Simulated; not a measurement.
Molecular dynamics of C$_{2}$H$_{6}$FInO (part 1 of 2)

- system: C$_{2}$H$_{6}$FInO, SMILES C[O][In]([CH3])[F]
- method: RKS revPBE-d3bj/def2-SVP

The geometry comes from this level: PBE0-D4/def2-TZVP. Figures and captions count atoms from 1; the log counts them from 0 in places.

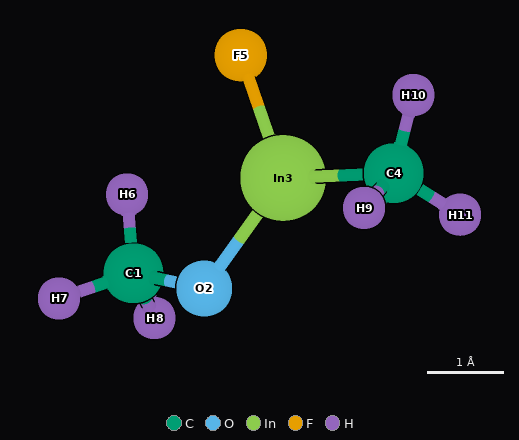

Figure 1. The starting structure (ball-and-stick view, seen at a tilt; atoms are numbered from 1 in the order of the input). Sticks mark near contacts.

### The input
```yaml
crystal:
  periodic: [false, false, false]
  atoms:
    - {symbol: C, position_ang: [-1.385525, 1.968762, -0.173887]}
    - {symbol: O, position_ang: [-1.132481, 0.689187, 0.357498]}
    - {symbol: In, position_ang: [0.467476, -0.353584, -0.108241]}
    - {symbol: C, position_ang: [1.156815, -2.265150, 0.482855]}
    - {symbol: F, position_ang: [1.492313, 0.752351, -1.367873]}
    - {symbol: H, position_ang: [-0.607487, 2.315764, -0.863126]}
    - {symbol: H, position_ang: [-1.466355, 2.698198, 0.640869]}
    - {symbol: H, position_ang: [-2.339338, 1.962650, -0.714843]}
    - {symbol: H, position_ang: [1.201128, -2.315697, 1.569988]}
    - {symbol: H, position_ang: [2.146282, -2.427270, 0.059517]}
    - {symbol: H, position_ang: [0.467183, -3.025202, 0.117243]}
basis:
  gaussian: {orbitals: def2-SVP}
hamiltonian: {xc: {name: revPBE}, dispersion: d3bj}
md: {timestep: 0.5 fs, n_steps: 30, ensemble: nve, temperature: 500, initial_velocities: maxwell_boltzmann, seed: 546}
```

Launched with:
```bash
dft run in.yaml --threads 4 --pin off --events-out ev --progress --plain --max-ram 10444MiB
```

### Log
```
Functional definition: revPBE
  name "revPBE"
  cite "Zhang & Yang, Phys. Rev. Lett. 80, 890 (1998) doi:10.1103/PhysRevLett.80.890"
  cite "Perdew, Burke & Ernzerhof, Phys. Rev. Lett. 77, 3865 (1996) doi:10.1103/PhysRevLett.77.3865"
  parameter kappa = 1.245
  parameter beta = 0.06672455060314922
  exchange = pbe_x(kappa = kappa, mu = beta*pi^2/3)
  correlation = pbe_c(beta = beta)
1271 factors; their error is unknown
mean field evaluation 1: about -12087.4477 eV, gradient 8.5e1 eV
mean field evaluation 2: about -12008.0206 eV, gradient 1.9e2 eV
mean field evaluation 4: about -12103.7586 eV, gradient 9.9e0 eV
mean field evaluation 8: about -12103.9552 eV, gradient 2.2e-1 eV
mean field evaluation 16: about -12103.9097 eV, gradient 1.9e-4 eV
mean field -12103.90969255 eV, -444.8104768766 hartree, gradient 5.4e-5 eV, S^2 0.000000; 0 other end points of the search recorded, 0 dependent functions left out
the calculation of the forces begins
reference -12103.90975572 eV, -444.8104791979 hartree; 28, 28 occupied and 84, 84 virtual orbitals, 1271 factors
md step     0: t =     0.00 fs  T =   500.0 K  F+E_penalty+E_count = -12104.34228954 eV  E_kin = 0.581670 eV  conserved = -12103.76061955 eV  (28 SCF iters)
these checks for a lower state are left out or cut short: starts, cluster_reference, orbital_swaps, neighbouring_geometries, increment
1271 factors; their error is unknown
mean field -12103.87080245 eV, -444.8090476918 hartree, gradient 2.7e-5 eV, S^2 0.000000; 0 other end points of the search recorded, 0 dependent functions left out
the calculation of the forces begins
reference -12103.87086561 eV, -444.8090500130 hartree; 28, 28 occupied and 84, 84 virtual orbitals, 1271 factors
md step     1: t =     0.50 fs  T =   467.7 K  F+E_penalty+E_count = -12104.30424030 eV  E_kin = 0.544078 eV  conserved = -12103.76016218 eV  (31 SCF iters)
[... from here on the SCF iterations and repeated set-up lines of each step are left out, up to the last step ...]
md step     2: t =     1.00 fs  T =   410.7 K  F+E_penalty+E_count = -12104.23662172 eV  E_kin = 0.477768 eV  conserved = -12103.75885375 eV  (31 SCF iters)
md step     3: t =     1.50 fs  T =   346.5 K  F+E_penalty+E_count = -12104.16032907 eV  E_kin = 0.403098 eV  conserved = -12103.75723111 eV  (31 SCF iters)
md step     4: t =     2.00 fs  T =   296.0 K  F+E_penalty+E_count = -12104.10050839 eV  E_kin = 0.344382 eV  conserved = -12103.75612652 eV  (31 SCF iters)
md step     5: t =     2.50 fs  T =   273.4 K  F+E_penalty+E_count = -12104.07412384 eV  E_kin = 0.318009 eV  conserved = -12103.75611502 eV  (32 SCF iters)
md step     6: t =     3.00 fs  T =   278.9 K  F+E_penalty+E_count = -12104.08150464 eV  E_kin = 0.324439 eV  conserved = -12103.75706517 eV  (32 SCF iters)
md step     7: t =     3.50 fs  T =   300.7 K  F+E_penalty+E_count = -12104.10815331 eV  E_kin = 0.349858 eV  conserved = -12103.75829540 eV  (31 SCF iters)
md step     8: t =     4.00 fs  T =   322.8 K  F+E_penalty+E_count = -12104.13464892 eV  E_kin = 0.375493 eV  conserved = -12103.75915568 eV  (32 SCF iters)
md step     9: t =     4.50 fs  T =   332.8 K  F+E_penalty+E_count = -12104.14651436 eV  E_kin = 0.387109 eV  conserved = -12103.75940532 eV  (31 SCF iters)
md step    10: t =     5.00 fs  T =   325.9 K  F+E_penalty+E_count = -12104.13834898 eV  E_kin = 0.379178 eV  conserved = -12103.75917076 eV  (31 SCF iters)
md step    11: t =     5.50 fs  T =   304.1 K  F+E_penalty+E_count = -12104.11244986 eV  E_kin = 0.353745 eV  conserved = -12103.75870457 eV  (32 SCF iters)
md step    12: t =     6.00 fs  T =   272.5 K  F+E_penalty+E_count = -12104.07524817 eV  E_kin = 0.317048 eV  conserved = -12103.75820040 eV  (32 SCF iters)
md step    13: t =     6.50 fs  T =   237.8 K  F+E_penalty+E_count = -12104.03435732 eV  E_kin = 0.276623 eV  conserved = -12103.75773415 eV  (32 SCF iters)
md step    14: t =     7.00 fs  T =   206.3 K  F+E_penalty+E_count = -12103.99724010 eV  E_kin = 0.239942 eV  conserved = -12103.75729807 eV  (32 SCF iters)
md step    15: t =     7.50 fs  T =   184.1 K  F+E_penalty+E_count = -12103.97107584 eV  E_kin = 0.214197 eV  conserved = -12103.75687913 eV  (33 SCF iters)
md step    16: t =     8.00 fs  T =   177.2 K  F+E_penalty+E_count = -12103.96270519 eV  E_kin = 0.206170 eV  conserved = -12103.75653521 eV  (32 SCF iters)
md step    17: t =     8.50 fs  T =   190.1 K  F+E_penalty+E_count = -12103.97756064 eV  E_kin = 0.221141 eV  conserved = -12103.75641939 eV  (30 SCF iters)
md step    18: t =     9.00 fs  T =   224.0 K  F+E_penalty+E_count = -12104.01731014 eV  E_kin = 0.260601 eV  conserved = -12103.75670881 eV  (33 SCF iters)
md step    19: t =     9.50 fs  T =   274.9 K  F+E_penalty+E_count = -12104.07729024 eV  E_kin = 0.319817 eV  conserved = -12103.75747291 eV  (32 SCF iters)
md step    20: t =    10.00 fs  T =   332.7 K  F+E_penalty+E_count = -12104.14565424 eV  E_kin = 0.387078 eV  conserved = -12103.75857609 eV  (32 SCF iters)
md step    21: t =    10.50 fs  T =   383.3 K  F+E_penalty+E_count = -12104.20560242 eV  E_kin = 0.445905 eV  conserved = -12103.75969769 eV  (32 SCF iters)
md step    22: t =    11.00 fs  T =   412.6 K  F+E_penalty+E_count = -12104.24038737 eV  E_kin = 0.479944 eV  conserved = -12103.76044356 eV  (32 SCF iters)
md step    23: t =    11.50 fs  T =   411.7 K  F+E_penalty+E_count = -12104.23940681 eV  E_kin = 0.478929 eV  conserved = -12103.76047772 eV  (32 SCF iters)
md step    24: t =    12.00 fs  T =   381.3 K  F+E_penalty+E_count = -12104.20327507 eV  E_kin = 0.443615 eV  conserved = -12103.75965986 eV  (32 SCF iters)
md step    25: t =    12.50 fs  T =   333.1 K  F+E_penalty+E_count = -12104.14566641 eV  E_kin = 0.387470 eV  conserved = -12103.75819595 eV  (32 SCF iters)
md step    26: t =    13.00 fs  T =   286.3 K  F+E_penalty+E_count = -12104.08974906 eV  E_kin = 0.333054 eV  conserved = -12103.75669526 eV  (32 SCF iters)
md step    27: t =    13.50 fs  T =   260.3 K  F+E_penalty+E_count = -12104.05872448 eV  E_kin = 0.302800 eV  conserved = -12103.75592447 eV  (32 SCF iters)
md step    28: t =    14.00 fs  T =   264.9 K  F+E_penalty+E_count = -12104.06442712 eV  E_kin = 0.308154 eV  conserved = -12103.75627322 eV  (32 SCF iters)
md step    29: t =    14.50 fs  T =   295.9 K  F+E_penalty+E_count = -12104.10161201 eV  E_kin = 0.344178 eV  conserved = -12103.75743429 eV  (31 SCF iters)
these checks for a lower state are left out or cut short: starts, cluster_reference, orbital_swaps, neighbouring_geometries, increment
1271 factors; their error is unknown
mean field -12103.72479490 eV, -444.8036820132 hartree, gradient 2.4e-5 eV, S^2 0.000000; 0 other end points of the search recorded, 0 dependent functions left out
the calculation of the forces begins
reference -12103.72485800 eV, -444.8036843321 hartree; 28, 28 occupied and 84, 84 virtual orbitals, 1271 factors
1271 factors; their error is unknown
mean field evaluation 256: about -12103.7453 eV, gradient 3.4e0 eV
mean field -12103.72479490 eV, -444.8036820132 hartree, gradient 2.4e-5 eV, S^2 0.000000; 1 other end points of the search recorded, 0 dependent functions left out
the calculation of the forces begins
reference -12103.72485800 eV, -444.8036843321 hartree; 28, 28 occupied and 84, 84 virtual orbitals, 1271 factors
md step    30: t =    15.00 fs  T =   338.4 K  F+E_penalty+E_count = -12104.15236545 eV  E_kin = 0.393681 eV  conserved = -12103.75868436 eV  (29 SCF iters)
```

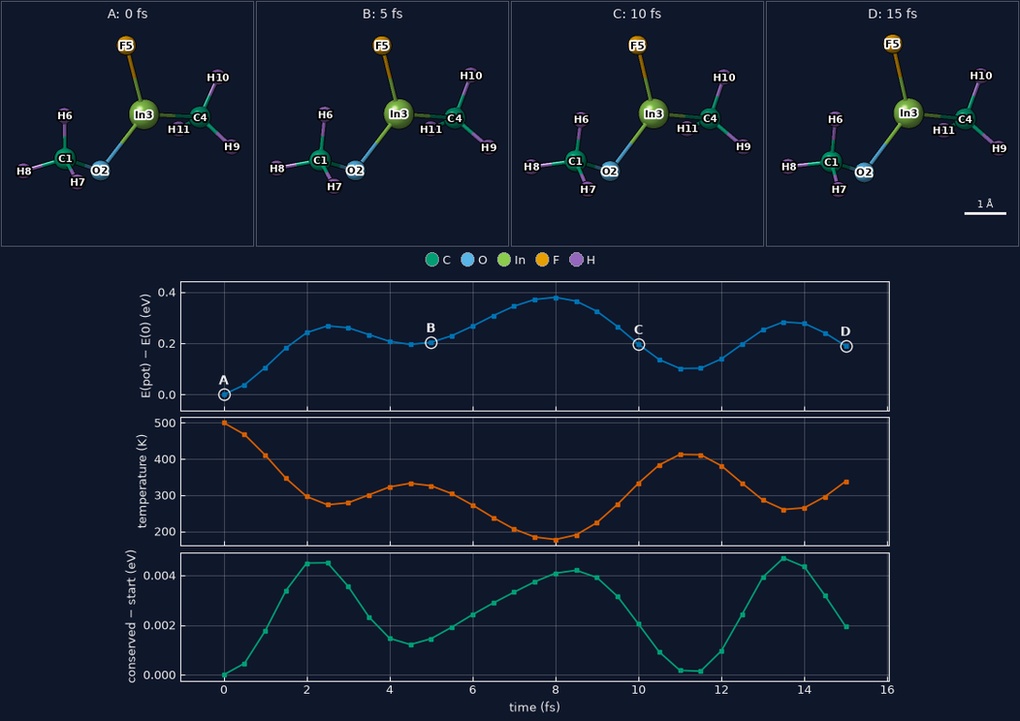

Figure 2. Frames of the molecular dynamics (ball-and-stick, seen at a tilt) above the curves, on which the letters mark them. The trajectory kept here has 31 frames over 15 fs. The temperature starts at 500 K, ranges from 177 to 500 K and averages 297 K over the second half. The potential energy ends 0.190 eV above its first value. The conserved quantity stays within 0.0047 eV. After an unweighted best fit of the last frame on the first, the root-mean-square displacement is 0.12 Å, and H6 has moved furthest (0.24 Å).

```
Total energy: -12104.15242855 eV, -444.8193972600 hartree
Atom 0 at    -1.414651     1.984773    -0.089904 Å, force     1.831776     0.424083    -1.537259 eV/Å
Atom 1 at    -1.191233     0.667906     0.367248 Å, force    -0.109986     0.373238    -0.041884 eV/Å
Atom 2 at     0.474327    -0.353709    -0.126697 Å, force    -0.885786     0.297318     0.501587 eV/Å
Atom 3 at     1.134789    -2.205386     0.545493 Å, force     0.587458    -1.491341    -0.420406 eV/Å
Atom 4 at     1.536304     0.699015    -1.374473 Å, force     0.614873     0.638769    -0.747103 eV/Å
Atom 5 at    -0.531216     2.547200    -0.636787 Å, force    -0.948316    -1.125866     0.679718 eV/Å
Atom 6 at    -1.680026     2.656696     0.692637 Å, force    -0.299282     0.839221     1.715248 eV/Å
Atom 7 at    -2.257902     2.070198    -0.772174 Å, force    -0.694056    -0.341129    -0.781229 eV/Å
Atom 8 at     1.214642    -2.288760     1.648287 Å, force     0.022619     0.109810    -0.130950 eV/Å
Atom 9 at     2.142736    -2.310139     0.044631 Å, force    -0.554390    -0.188389     0.504815 eV/Å
Atom 10 at     0.445711    -3.012457     0.157894 Å, force     0.435089     0.464285     0.257464 eV/Å
Dipole moment:     0.056502    -0.480653     0.235349 e Å
```

### Trajectory as extended XYZ (Å, eV, eV/Å), 31 frames, from step=0 to step=30
```
11
Properties=species:S:1:pos:R:3:forces:R:3 step=0 time_fs=0.0 energy=-12104.34229 temperature=500.0
C    -1.3855    1.9688   -0.1739    0.0857  -0.2264   0.0677
O    -1.1325    0.6892    0.3575   -0.8062   0.0618   0.4864
In    0.4675   -0.3536   -0.1082    0.3076  -0.5772   0.1161
C     1.1568   -2.2652    0.4829   -0.0268  -0.0043   0.0205
F     1.4923    0.7524   -1.3679    0.4696   0.4936  -0.5709
H    -0.6075    2.3158   -0.8631    0.3901   0.2273  -0.3748
H    -1.4664    2.6982    0.6409   -0.0677   0.4601   0.4168
H    -2.3393    1.9627   -0.7148   -0.5372   0.0647  -0.3123
H     1.2011   -2.3157    1.5700    0.0240  -0.0185   0.5899
H     2.1463   -2.4273    0.0595    0.5388  -0.0772  -0.2347
H     0.4672   -3.0252    0.1172   -0.3779  -0.4039  -0.2046
11
Properties=species:S:1:pos:R:3:forces:R:3 step=1 time_fs=0.5 energy=-12104.30424 temperature=467.7
C    -1.3900    1.9718   -0.1689    1.0159  -0.7644  -0.7026
O    -1.1320    0.6880    0.3566   -0.8723   0.0334   0.5436
In    0.4678   -0.3534   -0.1090    0.2378  -0.5750   0.1723
C     1.1549   -2.2618    0.4859    0.0460  -0.1496  -0.3866
F     1.4924    0.7491   -1.3664    0.5134   0.5413  -0.6264
H    -0.5880    2.3070   -0.8618   -0.0229   0.1870  -0.0643
H    -1.4687    2.6789    0.6330   -0.1345   1.0502   1.0408
H    -2.3252    1.9598   -0.7159   -0.9210   0.0823  -0.5362
H     1.2050   -2.3104    1.5665    0.0164  -0.0527   0.8134
H     2.1492   -2.4146    0.0547    0.3395  -0.0811  -0.1500
H     0.4609   -3.0222    0.1110   -0.2184  -0.2714  -0.1040
11
Properties=species:S:1:pos:R:3:forces:R:3 step=2 time_fs=1.0 energy=-12104.23662 temperature=410.7
C    -1.3943    1.9746   -0.1640    1.8532  -1.3052  -1.4538
O    -1.1316    0.6867    0.3558   -0.9373   0.0166   0.5926
In    0.4681   -0.3533   -0.1098    0.1699  -0.5722   0.2271
C     1.1530   -2.2585    0.4890    0.1269  -0.3099  -0.7479
F     1.4925    0.7459   -1.3650    0.5557   0.5874  -0.6802
H    -0.5687    2.2987   -0.8606   -0.4144   0.1667   0.2199
H    -1.4713    2.6620    0.6276   -0.2001   1.6131   1.6478
H    -2.3132    1.9571   -0.7182   -1.2356   0.0991  -0.7281
H     1.2088   -2.3052    1.5649    0.0084  -0.0841   0.9677
H     2.1529   -2.4021    0.0494    0.1189  -0.0855  -0.0523
H     0.4541   -3.0199    0.1045   -0.0456  -0.1260   0.0071
11
Properties=species:S:1:pos:R:3:forces:R:3 step=3 time_fs=1.5 energy=-12104.16033 temperature=346.5
C    -1.3982    1.9772   -0.1594    2.5163  -1.7587  -2.0842
O    -1.1314    0.6855    0.3551   -1.0005   0.0120   0.6322
In    0.4684   -0.3532   -0.1105    0.1046  -0.5693   0.2800
C     1.1512   -2.2553    0.4918    0.2116  -0.4678  -1.0233
F     1.4928    0.7428   -1.3637    0.5963   0.6319  -0.7318
H    -0.5503    2.2907   -0.8589   -0.7570   0.1698   0.4578
H    -1.4745    2.6491    0.6261   -0.2563   2.0522   2.1250
H    -2.3042    1.9546   -0.7222   -1.4370   0.1177  -0.8556
H     1.2127   -2.3003    1.5656   -0.0019  -0.1113   1.0302
H     2.1569   -2.3899    0.0441   -0.1013  -0.0931   0.0493
H     0.4472   -3.0179    0.0980    0.1253   0.0166   0.1202
11
Properties=species:S:1:pos:R:3:forces:R:3 step=4 time_fs=2.0 energy=-12104.10051 temperature=296.0
C    -1.4016    1.9794   -0.1553    2.9506  -2.0311  -2.4946
O    -1.1313    0.6843    0.3544   -1.0609   0.0192   0.6620
In    0.4687   -0.3531   -0.1113    0.0422  -0.5667   0.3309
C     1.1494   -2.2521    0.4945    0.2966  -0.6096  -1.1859
F     1.4931    0.7397   -1.3624    0.6348   0.6746  -0.7810
H    -0.5337    2.2832   -0.8561   -1.0354   0.1942   0.6403
H    -1.4782    2.6410    0.6298   -0.2942   2.2740   2.3572
H    -2.2986    1.9524   -0.7283   -1.4955   0.1408  -0.8930
H     1.2166   -2.2956    1.5688   -0.0164  -0.1333   0.9900
H     2.1606   -2.3778    0.0389   -0.3028  -0.1055   0.1466
H     0.4406   -3.0158    0.0918    0.2810   0.1434   0.2275
11
Properties=species:S:1:pos:R:3:forces:R:3 step=5 time_fs=2.5 energy=-12104.07412 temperature=273.4
C    -1.4044    1.9812   -0.1516    3.1368  -2.0674  -2.6248
O    -1.1314    0.6831    0.3539   -1.1178   0.0371   0.6822
In    0.4690   -0.3530   -0.1121   -0.0170  -0.5642   0.3796
C     1.1476   -2.2491    0.4969    0.3787  -0.7253  -1.2267
F     1.4934    0.7368   -1.3613    0.6712   0.7156  -0.8275
H    -0.5196    2.2762   -0.8518   -1.2435   0.2354   0.7651
H    -1.4827    2.6384    0.6391   -0.3075   2.2273   2.2745
H    -2.2966    1.9506   -0.7366   -1.4049   0.1697  -0.8288
H     1.2204   -2.2912    1.5743   -0.0363  -0.1495   0.8510
H     2.1636   -2.3660    0.0340   -0.4718  -0.1234   0.2328
H     0.4347   -3.0135    0.0862    0.4120   0.2448   0.3224
11
Properties=species:S:1:pos:R:3:forces:R:3 step=6 time_fs=3.0 energy=-12104.08151 temperature=278.9
C    -1.4066    1.9826   -0.1485    3.0913  -1.8788  -2.4823
O    -1.1317    0.6819    0.3535   -1.1706   0.0648   0.6934
In    0.4694   -0.3529   -0.1128   -0.0731  -0.5618   0.4258
C     1.1460   -2.2462    0.4991    0.4552  -0.8085  -1.1536
F     1.4939    0.7339   -1.3603    0.7053   0.7545  -0.8710
H    -0.5085    2.2697   -0.8456   -1.3802   0.2888   0.8344
H    -1.4878    2.6411    0.6538   -0.2948   1.9293   1.8885
H    -2.2980    1.9491   -0.7468   -1.1843   0.2036  -0.6695
H     1.2242   -2.2872    1.5819   -0.0614  -0.1604   0.6310
H     2.1655   -2.3545    0.0297   -0.5989  -0.1464   0.3031
H     0.4298   -3.0105    0.0813    0.5114   0.3148   0.4002
11
Properties=species:S:1:pos:R:3:forces:R:3 step=7 time_fs=3.5 energy=-12104.10815 temperature=300.7
C    -1.4082    1.9837   -0.1459    2.8566  -1.5350  -2.1356
O    -1.1321    0.6807    0.3531   -1.2189   0.1014   0.6964
In    0.4697   -0.3529   -0.1135   -0.1262  -0.5590   0.4696
C     1.1444   -2.2435    0.5010    0.5232  -0.8556  -0.9871
F     1.4944    0.7311   -1.3594    0.7369   0.7911  -0.9115
H    -0.5006    2.2639   -0.8375   -1.4465   0.3510   0.8511
H    -1.4937    2.6484    0.6730   -0.2604   1.4561   1.2859
H    -2.3022    1.9482   -0.7586   -0.8710   0.2402  -0.4372
H     1.2278   -2.2836    1.5910   -0.0906  -0.1665   0.3572
H     2.1660   -2.3434    0.0261   -0.6786  -0.1737   0.3539
H     0.4261   -3.0067    0.0774    0.5754   0.3500   0.4574
11
Properties=species:S:1:pos:R:3:forces:R:3 step=8 time_fs=4.0 energy=-12104.13465 temperature=322.8
C    -1.4092    1.9844   -0.1437    2.4854  -1.1286  -1.6783
O    -1.1327    0.6795    0.3529   -1.2621   0.1459   0.6919
In    0.4700   -0.3528   -0.1143   -0.1764  -0.5554   0.5109
C     1.1429   -2.2410    0.5027    0.5800  -0.8652  -0.7538
F     1.4951    0.7285   -1.3586    0.7658   0.8252  -0.9487
H    -0.4963    2.2589   -0.8273   -1.4428   0.4199   0.8181
H    -1.5002    2.6593    0.6953   -0.2116   0.9066   0.5871
H    -2.3084    1.9478   -0.7715   -0.5101   0.2756  -0.1625
H     1.2312   -2.2803    1.6010   -0.1220  -0.1687   0.0601
H     2.1648   -2.3327    0.0234   -0.7080  -0.2044   0.3833
H     0.4237   -3.0022    0.0746    0.6019   0.3490   0.4919
11
Properties=species:S:1:pos:R:3:forces:R:3 step=9 time_fs=4.5 energy=-12104.14651 temperature=332.8
C    -1.4097    1.9849   -0.1418    2.0257  -0.7391  -1.1897
O    -1.1335    0.6783    0.3528   -1.2994   0.1964   0.6810
In    0.4703   -0.3528   -0.1150   -0.2240  -0.5503   0.5496
C     1.1415   -2.2386    0.5043    0.6229  -0.8375  -0.4802
F     1.4958    0.7259   -1.3579    0.7920   0.8565  -0.9824
H    -0.4954    2.2549   -0.8152   -1.3680   0.4947   0.7370
H    -1.5073    2.6722    0.7190   -0.1562   0.3659  -0.0999
H    -2.3159    1.9481   -0.7848   -0.1434   0.3062   0.1235
H     1.2343   -2.2775    1.6111   -0.1533  -0.1677  -0.2314
H     2.1619   -2.3224    0.0216   -0.6866  -0.2371   0.3899
H     0.4228   -2.9967    0.0730    0.5903   0.3120   0.5027
```

Run time: the run behind this (11 atoms in its input) took 35 s on 4 threads of Arm Neoverse V2. The host was shared with other jobs. The program was a development build.
